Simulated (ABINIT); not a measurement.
# Phonons of Ta

Ta in the cubic space group Im3̄m; a = 3.320 Å. Frequencies computed with PBE in ABINIT by linear response on a 4 × 4 × 4 mesh of wavevectors (a plane-wave cutoff of 680 eV and 12 × 12 × 12 k-points), at the computed lattice constants.

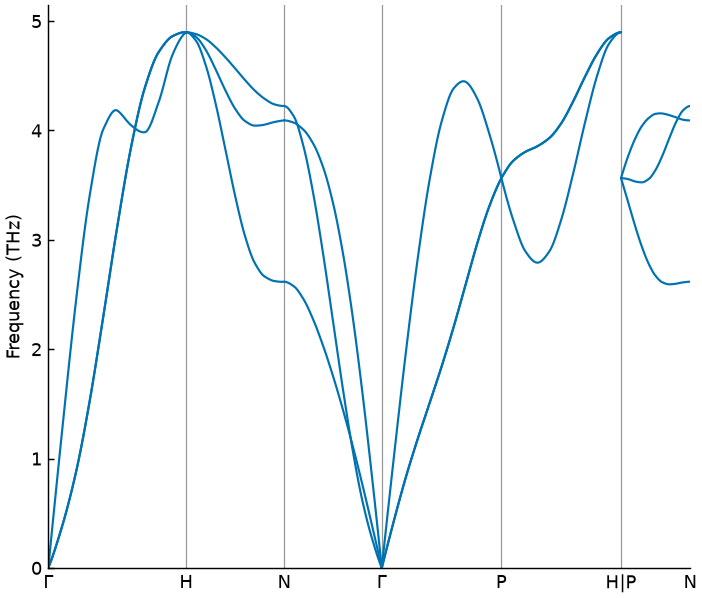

One atom in the primitive cell leaves just the three acoustic branches. On the lines shown the spectrum ends at 4.90 THz, at H. Along Γ–P, for example, the two lowest branches coincide: they are the transverse acoustic pair, which reaches 3.56 THz at P.

| point | frequencies (THz) |
| --- | --- |
| Γ | 0.00 (3×) |
| H | 4.90 (3×) |
| N | 2.62, 4.09, 4.22 |
| P | 3.56 (3×) |

Measured cost of this study's runs, whether or not they are used above (ABINIT, PBE, Ta, 1 atom, k-mesh 12×12×12, cutoff 25 Ha), on shared hosts:

| run | q-mesh | hardware | wall time |
| --- | --- | --- | --- |
| single point | – | 4 MPI ranks of Arm Neoverse V1 | 8.1 s |
| phonons by linear response | 4×4×4 | 4 MPI ranks of Arm Neoverse V1 | 22 min |
| phonon dispersion | 4×4×4 | 1 thread of Arm Neoverse V1 | 0.52 s |

Each time is that of one step. Some steps read the files of earlier runs, which need not all be listed here.
